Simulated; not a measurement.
## Run report: AlNH4F4, geometry relaxation

System: AlNH4F4.
Method: RKS PBE0-D4/def2-SVP.

The input holds or restrains some coordinates. Forces given for the steps count only the free coordinates.

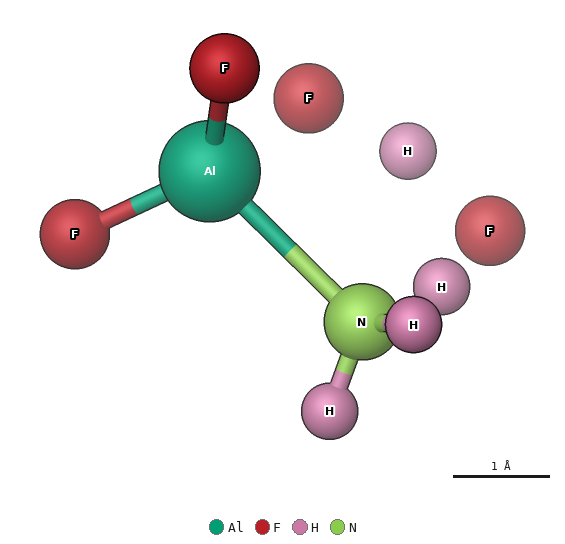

**Figure 1.** The structure as given in the input (ball-and-stick view, seen at a tilt). Sticks mark near contacts. Bond lengths as drawn: Al–F 1.63 Å, Al–N 2.24 Å and H–N 1.01 Å.

**Input file**
```yaml
crystal:
  periodic: [false, false, false]
  atoms:
    - {symbol: Al, position_ang: [-1.099100, 0.448600, -0.811800]}
    - {symbol: F, position_ang: [0.806500, 0.097400, -1.646700]}
    - {symbol: F, position_ang: [-2.119600, -0.697700, -1.373000]}
    - {symbol: F, position_ang: [-1.373200, 2.058600, -0.827500]}
    - {symbol: H, position_ang: [1.068300, -0.408700, 0.814200]}
    - {symbol: N, position_ang: [-0.212200, -0.201400, 1.135200]}
    - {symbol: H, position_ang: [1.657300, -0.205800, -0.859200]}
    - {symbol: F, position_ang: [2.106400, -0.507500, 0.208700]}
    - {symbol: H, position_ang: [-0.596900, -1.069200, 1.484100]}
    - {symbol: H, position_ang: [-0.237500, 0.485700, 1.876000]}
basis:
  gaussian: {orbitals: def2-SVP}
hamiltonian: {xc: pbe0, dispersion: d4}
relax: {f_tol: 0.04, max_steps: 150, escape_saddle: false, constraints: [{distance: [0, 5]}, {distance: [4, 7]}, {distance: [1, 6]}, {distance: [0, 1]}, {distance: [4, 5]}, {distance: [6, 7]}]}
```

Run as:
```bash
dft run in.yaml --threads 8 --pin off --events-out ev --progress --plain --max-ram 19148MiB
```

**Log**
```
Functional definition: PBE0
  name "PBE0"
  cite "Adamo & Barone, J. Chem. Phys. 110, 6158 (1999) doi:10.1063/1.478522"
  cite "Perdew, Burke & Ernzerhof, Phys. Rev. Lett. 77, 3865 (1996) doi:10.1103/PhysRevLett.77.3865"
  parent pbe
  parameter a = 0.25
  parameter kappa = 0.804
  parameter beta = 0.06672455060314922
  exchange = (1 - a)*pbe_x(kappa = kappa, mu = beta*pi^2/3) + a*exact_x
  correlation = pbe_c(beta = beta)
1108 factors; integrals over basis functions are off by at most 4.2e-4 eV
mean field evaluation 1: about -18990.6449 eV, gradient 6.9e1 eV
mean field evaluation 2: about -18983.4261 eV, gradient 9.5e1 eV
mean field evaluation 4: about -18998.7141 eV, gradient 2.4e0 eV
mean field evaluation 8: about -18998.7438 eV, gradient 1.3e-1 eV
mean field -18998.74381924 eV, -698.1909575461 hartree, gradient 5.2e-5 eV, S^2 0.000000; 0 other end points of the search recorded, 0 dependent functions left out
the calculation of the forces begins
reference -18998.74385046 eV, -698.1909586932 hartree; 30, 30 occupied and 78, 78 virtual orbitals, 1108 factors
relax step   1: F+E_penalty+E_count = -18998.87338851 eV  Δ(F+E_penalty+E_count) = +0.000e0 eV  max|allowed force component| = 5.472e-1 eV/Å  Δτ_max = 0.0000 Å  (25 SCF iters, accepted)
  distance Al 0 - N 5 held at 2.236046 Å   reaction = +2.9745e0 eV/Å
  distance H 4 - F 7 held at 1.205837 Å   reaction = +1.0121e-1 eV/Å
  distance F 1 - H 6 held at 1.198310 Å   reaction = +1.1176e0 eV/Å
  distance Al 0 - F 1 held at 2.109908 Å   reaction = +2.4456e0 eV/Å
  distance H 4 - N 5 held at 1.336299 Å   reaction = +2.2235e0 eV/Å
  distance H 6 - F 7 held at 1.197132 Å   reaction = +1.4456e0 eV/Å
these checks for a lower state are left out or cut short: starts, cluster_reference, orbital_swaps, neighbouring_geometries, increment
1108 factors; integrals over basis functions are off by at most 4.8e-4 eV
mean field evaluation 16: about -18998.7493 eV, gradient 3.3e0 eV
mean field -18998.79818890 eV, -698.1929555942 hartree, gradient 1.4e-5 eV, S^2 0.000000; 0 other end points of the search recorded, 0 dependent functions left out
the calculation of the forces begins
reference -18998.79821999 eV, -698.1929567365 hartree; 30, 30 occupied and 78, 78 virtual orbitals, 1108 factors
relax step   2: F+E_penalty+E_count = -18998.92776592 eV  Δ(F+E_penalty+E_count) = -5.438e-2 eV  max|allowed force component| = 2.990e-1 eV/Å  Δτ_max = 0.0728 Å  (29 SCF iters, accepted)
  distance Al 0 - N 5 held at 2.236046 Å   reaction = +2.7293e0 eV/Å
  distance H 4 - F 7 held at 1.205837 Å   reaction = +1.1553e-1 eV/Å
  distance F 1 - H 6 held at 1.198310 Å   reaction = +1.2539e0 eV/Å
  distance Al 0 - F 1 held at 2.109908 Å   reaction = +2.4097e0 eV/Å
  distance H 4 - N 5 held at 1.336299 Å   reaction = +2.0155e0 eV/Å
  distance H 6 - F 7 held at 1.197132 Å   reaction = +1.5046e0 eV/Å
these checks for a lower state are left out or cut short: starts, cluster_reference, orbital_swaps, neighbouring_geometries, increment
1108 factors; integrals over basis functions are off by at most 5.3e-4 eV
mean field -18998.80724856 eV, -698.1932885305 hartree, gradient 1.4e-5 eV, S^2 0.000000; 0 other end points of the search recorded, 0 dependent functions left out
the calculation of the forces begins
reference -18998.80727958 eV, -698.1932896704 hartree; 30, 30 occupied and 78, 78 virtual orbitals, 1108 factors
relax step   3: F+E_penalty+E_count = -18998.93670555 eV  Δ(F+E_penalty+E_count) = -8.940e-3 eV  max|allowed force component| = 6.063e-2 eV/Å  Δτ_max = 0.0283 Å  (29 SCF iters, accepted)
  distance Al 0 - N 5 held at 2.236046 Å   reaction = +2.6180e0 eV/Å
  distance H 4 - F 7 held at 1.205837 Å   reaction = +1.1904e-1 eV/Å
  distance F 1 - H 6 held at 1.198310 Å   reaction = +1.2564e0 eV/Å
  distance Al 0 - F 1 held at 2.109908 Å   reaction = +2.3837e0 eV/Å
  distance H 4 - N 5 held at 1.336299 Å   reaction = +1.8927e0 eV/Å
  distance H 6 - F 7 held at 1.197132 Å   reaction = +1.4946e0 eV/Å
these checks for a lower state are left out or cut short: starts, cluster_reference, orbital_swaps, neighbouring_geometries, increment
1108 factors; integrals over basis functions are off by at most 5.4e-4 eV
mean field evaluation 32: about -18998.8075 eV, gradient 1.4e-1 eV
mean field -18998.80756208 eV, -698.1933000523 hartree, gradient 1.4e-5 eV, S^2 0.000000; 0 other end points of the search recorded, 0 dependent functions left out
the calculation of the forces begins
reference -18998.80759310 eV, -698.1933011921 hartree; 30, 30 occupied and 78, 78 virtual orbitals, 1108 factors
relax step   4: F+E_penalty+E_count = -18998.93692296 eV  Δ(F+E_penalty+E_count) = -2.174e-4 eV  max|allowed force component| = 8.635e-2 eV/Å  Δτ_max = 0.0275 Å  (29 SCF iters, accepted)
  distance Al 0 - N 5 held at 2.236046 Å   reaction = +2.6019e0 eV/Å
  distance H 4 - F 7 held at 1.205837 Å   reaction = +1.3713e-1 eV/Å
  distance F 1 - H 6 held at 1.198310 Å   reaction = +1.2323e0 eV/Å
  distance Al 0 - F 1 held at 2.109908 Å   reaction = +2.3529e0 eV/Å
  distance H 4 - N 5 held at 1.336299 Å   reaction = +1.9374e0 eV/Å
  distance H 6 - F 7 held at 1.197132 Å   reaction = +1.4986e0 eV/Å
these checks for a lower state are left out or cut short: starts, cluster_reference, orbital_swaps, neighbouring_geometries, increment
1108 factors; integrals over basis functions are off by at most 5.4e-4 eV
mean field -18998.80835018 eV, -698.1933290141 hartree, gradient 1.4e-5 eV, S^2 0.000000; 0 other end points of the search recorded, 0 dependent functions left out
the calculation of the forces begins
reference -18998.80838120 eV, -698.1933301541 hartree; 30, 30 occupied and 78, 78 virtual orbitals, 1108 factors
relax step   5: F+E_penalty+E_count = -18998.93772275 eV  Δ(F+E_penalty+E_count) = -7.998e-4 eV  max|allowed force component| = 3.779e-3 eV/Å  Δτ_max = 0.0135 Å  (29 SCF iters, accepted)
```

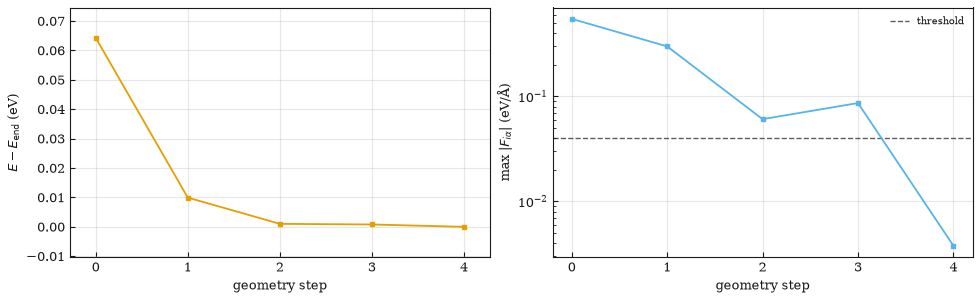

**Figure 2.** Progress of the restrained relaxation, step by step (the first geometry is step 0 here and step 1 in the log).

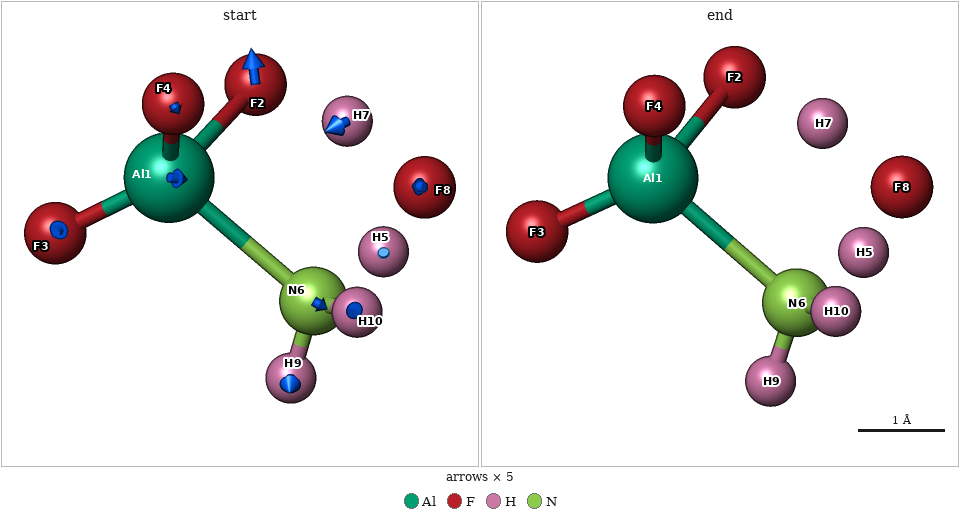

**Figure 3.** Before (left) and after (right) the restrained relaxation, at one scale (ball-and-stick view, seen at a tilt). The blue arrows give the displacements, magnified 5 times. Over 4 geometry steps the energy falls by 0.064 eV. The largest force component goes from 0.55 to 0.0038 eV/Å. The largest move after the best rigid fit is that of F2, 0.088 Å. Largest moves by element: F 0.088 Å, H 0.070 Å, Al 0.055 Å, N 0.039 Å. Distances before and after: Al1–F3 1.634 → 1.651 Å, N6–H10 1.011 → 1.020 Å. Among the angles that change: F2–Al1–N6 86.4° → 90.1°, Al1–N6–H10 115.5° → 112.3°. (Atoms are counted from 1 in the order of the input.)

```
  distance Al 0 - N 5 held at 2.236046 Å   reaction = +2.6023e0 eV/Å
  distance H 4 - F 7 held at 1.205837 Å   reaction = +1.4176e-1 eV/Å
  distance F 1 - H 6 held at 1.198310 Å   reaction = +1.2484e0 eV/Å
  distance Al 0 - F 1 held at 2.109908 Å   reaction = +2.3694e0 eV/Å
  distance H 4 - N 5 held at 1.336299 Å   reaction = +1.9337e0 eV/Å
  distance H 6 - F 7 held at 1.197132 Å   reaction = +1.4962e0 eV/Å
1108 factors; integrals over basis functions are off by at most 5.4e-4 eV
mean field -18998.80835018 eV, -698.1933290141 hartree, gradient 1.4e-5 eV, S^2 0.000000; 1 other end points of the search recorded, 0 dependent functions left out
the calculation of the forces begins
reference -18998.80838120 eV, -698.1933301541 hartree; 30, 30 occupied and 78, 78 virtual orbitals, 1108 factors
Total energy: -18998.93775377 eV, -698.1980845084 hartree
Atom 0 at    -1.050748     0.428275    -0.795939 Å, force     3.108528    -1.051796     1.251480 eV/Å
Atom 1 at     0.828561     0.150109    -1.713836 Å, force    -1.319573    -0.054742     1.923131 eV/Å
Atom 2 at    -2.072899    -0.721152    -1.394854 Å, force     0.003019    -0.000231     0.001615 eV/Å
Atom 3 at    -1.371401     2.047481    -0.800856 Å, force     0.000767    -0.002227     0.001528 eV/Å
Atom 4 at     1.076775    -0.429727     0.811603 Å, force    -1.715643     0.307710     0.441971 eV/Å
Atom 5 at    -0.191855    -0.207948     1.168093 Å, force     0.835508     0.420555    -2.805338 eV/Å
Atom 6 at     1.587725    -0.203708    -0.856846 Å, force    -0.157648    -0.043829     0.398320 eV/Å
Atom 7 at     2.095934    -0.533785     0.175576 Å, force    -0.755503     0.423738    -1.215963 eV/Å
Atom 8 at    -0.636859    -1.050825     1.530193 Å, force    -0.000919    -0.002515     0.000783 eV/Å
Atom 9 at    -0.265234     0.521280     1.876865 Å, force     0.001464     0.003338     0.002473 eV/Å
Dipole moment:    -0.074063    -0.130001     0.667136 e Å
```

**Trajectory as extended XYZ (Å, eV, eV/Å), 5 frames, from step=1 to step=5**
```
10
Properties=species:S:1:pos:R:3:forces:R:3 step=1 energy=-18998.87339
Al   -1.0991    0.4486   -0.8118    3.8132  -1.4313   1.7226
F     0.8065    0.0974   -1.6467   -1.1809   0.1878   1.2745
F    -2.1196   -0.6977   -1.3730   -0.3573  -0.3329  -0.2390
F    -1.3732    2.0586   -0.8275   -0.1248   0.5472  -0.0536
H     1.0683   -0.4087    0.8142   -1.8889   0.3362   0.1744
N    -0.2122   -0.2014    1.1352    1.2177   0.4308  -2.9284
H     1.6573   -0.2058   -0.8592   -0.7273  -0.0963   0.8648
F     2.1064   -0.5075    0.2087   -0.3129   0.3460  -1.2658
H    -0.5969   -1.0692    1.4841   -0.2562  -0.2662   0.1623
H    -0.2375    0.4857    1.8760   -0.1825   0.2789   0.2882
10
Properties=species:S:1:pos:R:3:forces:R:3 step=2 energy=-18998.92777
Al   -1.0547    0.4305   -0.7945    3.3030  -1.2289   1.3868
F     0.8165    0.1145   -1.7168   -1.2249   0.0484   1.8195
F    -2.0778   -0.7083   -1.3886   -0.1898  -0.1786  -0.1028
F    -1.3322    2.0479   -0.8118   -0.0700   0.2990  -0.0035
H     1.0539   -0.4031    0.7955   -1.7110   0.2505   0.5510
N    -0.2127   -0.2104    1.1753    0.9938   0.4693  -2.9093
H     1.6098   -0.2014   -0.8760   -0.3770  -0.0427   0.5443
F     2.0875   -0.4964    0.1813   -0.6234   0.3705  -1.2776
H    -0.6192   -1.0733    1.5322   -0.0583  -0.0182  -0.0021
H    -0.2711    0.4999    1.9034   -0.0424   0.0307  -0.0062
10
Properties=species:S:1:pos:R:3:forces:R:3 step=3 energy=-18998.93671
Al   -1.0518    0.4260   -0.7931    3.1548  -1.1129   1.2528
F     0.8185    0.1200   -1.7206   -1.2765   0.0066   1.9170
F    -2.0836   -0.7134   -1.3915   -0.0347  -0.0130  -0.0072
F    -1.3389    2.0501   -0.7958   -0.0286   0.0406  -0.0041
H     1.0764   -0.4124    0.8099   -1.7047   0.2743   0.4717
N    -0.1947   -0.2128    1.1708    0.7929   0.4681  -2.7839
H     1.5908   -0.2048   -0.8639   -0.2034  -0.0204   0.4270
F     2.0998   -0.5009    0.1784   -0.7499   0.3693  -1.2277
H    -0.6323   -1.0653    1.5227    0.0328   0.0482  -0.0049
H    -0.2842    0.5135    1.8830    0.0175  -0.0606  -0.0407
10
Properties=species:S:1:pos:R:3:forces:R:3 step=4 energy=-18998.93692
Al   -1.0474    0.4275   -0.8000    3.0687  -1.0609   1.2792
F     0.8303    0.1395   -1.7182   -1.3336  -0.0273   1.9231
F    -2.0834   -0.7152   -1.3887    0.0209   0.0012  -0.0112
F    -1.3662    2.0474   -0.7984    0.0151  -0.0076  -0.0114
H     1.0791   -0.4243    0.8126   -1.7250   0.2947   0.4432
N    -0.1919   -0.2097    1.1651    0.8501   0.4308  -2.7922
H     1.5904   -0.2037   -0.8577   -0.1508  -0.0469   0.4107
F     2.0993   -0.5234    0.1776   -0.7553   0.4118  -1.2263
H    -0.6353   -1.0510    1.5297   -0.0150  -0.0820  -0.0280
H    -0.2749    0.5128    1.8780    0.0249   0.0863   0.0130
10
Properties=species:S:1:pos:R:3:forces:R:3 step=5 energy=-18998.93772
Al   -1.0507    0.4283   -0.7959    3.1085  -1.0518   1.2515
F     0.8286    0.1501   -1.7138   -1.3196  -0.0547   1.9231
F    -2.0729   -0.7212   -1.3949    0.0030  -0.0002   0.0016
F    -1.3714    2.0475   -0.8009    0.0008  -0.0022   0.0015
H     1.0768   -0.4297    0.8116   -1.7156   0.3077   0.4420
N    -0.1919   -0.2079    1.1681    0.8355   0.4206  -2.8053
H     1.5877   -0.2037   -0.8568   -0.1576  -0.0438   0.3983
F     2.0959   -0.5338    0.1756   -0.7555   0.4237  -1.2160
H    -0.6369   -1.0508    1.5302   -0.0009  -0.0025   0.0008
H    -0.2652    0.5213    1.8769    0.0015   0.0033   0.0025
```

**Summary**

- outcome: converged under the restraints of the input
- total energy: −18998.9378 eV
- mean-field energy: −18998.8084 eV
- dispersion energy: −0.1294 eV
- SCF solution under orbital rotations: stable
- largest force (length of the vector) at the end, held atoms and coordinates included: 3.512 eV/Å
- dipole moment: 3.28 D
- hardware: 8 threads of Arm Neoverse V2, 23 GiB of memory available, shared host
- wall time: 4.9 s (CPU time 31 s)
- peak memory: 0.25 GiB
